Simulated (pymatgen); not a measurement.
# PbSe seen with X-rays and with neutrons

Clausthalite (PbSe), cubic, space group Fm3̄m (No. 225), a = 6.121 Å. The two patterns below are simulations from the same structure, for Co Kα₁ radiation (1.7890 Å) and neutrons of 2.52 Å (without magnetic scattering). The axis Q = 4π sin θ/λ doesn’t depend on the wavelength, so lines of the same planes stand at the same place.

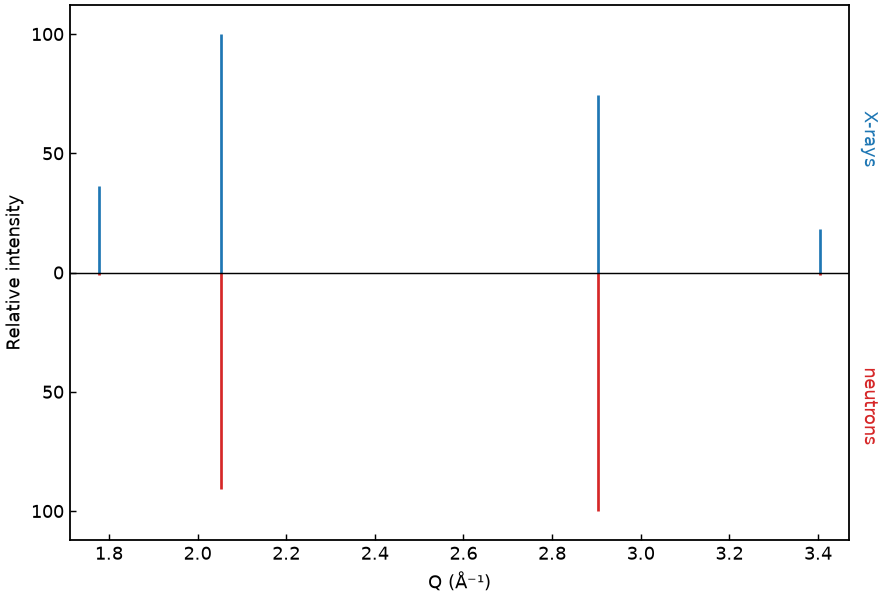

In the range that both cover, (200) (d = 3.061 Å) is the strongest line with X-rays and (220) (d = 2.164 Å) with neutrons. (220) goes from 74 % with X-rays to 100 % with neutrons. (111) goes from 36 % with X-rays to 1 % with neutrons. X-rays scatter from electrons, so Pb with 82 of them outweighs Se with 34, and the atoms' scattering falls off towards high Q. Neutrons scatter from nuclei, without such a fall-off, and with scattering lengths that have nothing to do with the number of electrons: 9.4 fm for Pb and 8.0 fm for Se. The X-ray pattern was computed with B factors of 0.2 to 0.3 Å², the neutron pattern with B factors of 0.3 to 0.4 Å². Both patterns are scaled to their strongest line in the range shown; lines under about 0.5 % are missing.

What the underlying runs cost (pymatgen, PbSe), all on 1 thread of Arm Neoverse N1, shared host:

| run | wall time |
| --- | --- |
| X-ray powder pattern | 3.1 s |
| neutron powder pattern | 2.9 s |
